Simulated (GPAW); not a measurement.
## MgS (Fm-3m): how ε∞ follows the gap

The empty bands of MgS (Fm-3m) are shifted up rigidly by Δ, and ε∞ is computed for each shift.

It takes space group Fm-3m (No. 225, cubic). Conventional cell: a = 5.203 Å, b = 5.203 Å, c = 5.203 Å, α = 90.00°, β = 90.00°, γ = 90.00°. S on site b has 6 Mg at 2.60 Å as nearest neighbours. Mg on site a is surrounded by 6 S at 2.60 Å.

Method: GPAW 26.7.0, PBE, RPA, k-mesh 12×12×12, local fields up to 50 eV, Lorentzian half width 0.15 eV.

Launch of the response step: `OMP_NUM_THREADS=1 python df.py`. The series took 1.8 min in all, its band step included, on 1 thread of Arm Neoverse V1 (shared host).

```
Δ (eV)     ε∞
  0.00  5.021
  0.40  4.812
  0.80  4.625
  1.20      ?
  1.60  4.306
  2.00  4.168
```

With one effective transition at E₀ and fixed dipole strength, ε∞ − 1 = A/(E₀ + Δ), so 1/(ε∞ − 1) is linear in Δ.

Working, on the rows shown:

| x = Δ (eV) | y = 1/(ε∞ − 1) |
| --- | --- |
| 0 | 0.248694 |
| 0.4 | 0.262329 |
| 0.8 | 0.275862 |
| 1.6 | 0.30248 |
| 2 | 0.315657 |

Means: x̄ = 0.96, ȳ = 0.281. Σ(x − x̄)(y − ȳ) = 0.09208, Σ(x − x̄)² = 2.752. Slope = 0.09208 / 2.752 = 0.03346; intercept = ȳ − slope · x̄ = 0.24888. Turned back into ε∞, the line misses the rows shown by at most 0.0031.

**Question.** Fill in the last column of the withheld row.

**Answer.** At x = 1.2 the line gives y = 0.28903, that is 4.460. The run gave 4.457, so the interpolation is off by 0.0028, 0.3 % of the range in the table.

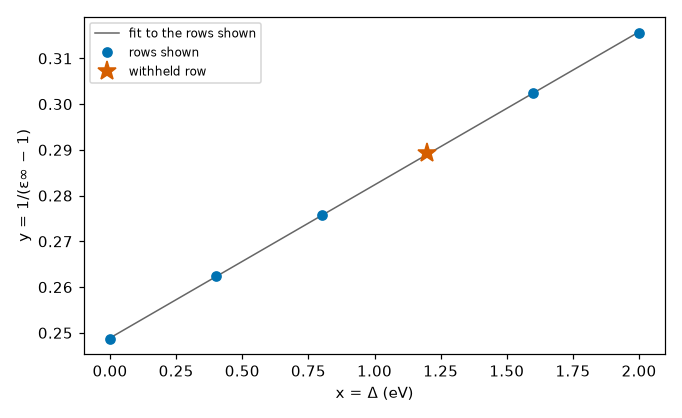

Refitted with all rows, the slope is 0.03348 and the intercept 0.24891. These give E₀ = intercept/slope = 7.4 eV, far above the least direct gap of 3.72 eV: most of the screening comes from transitions well over the edge. Over the first step ε∞ falls by 10 % per eV. Excitons are left out; PBE gaps are as a rule too small. The values come from a sum over the points of one k-mesh and carry its error, which grows as the direct gap shrinks. The local-field cutoff holds few shells of reciprocal vectors for this small cell, so ε∞ can read a few per cent high.

[Logs are printed without paths, hosts, clocks, repeated set-up lines and the standing remarks that a program may print on its own settings, such as how far it seeks lower states.]
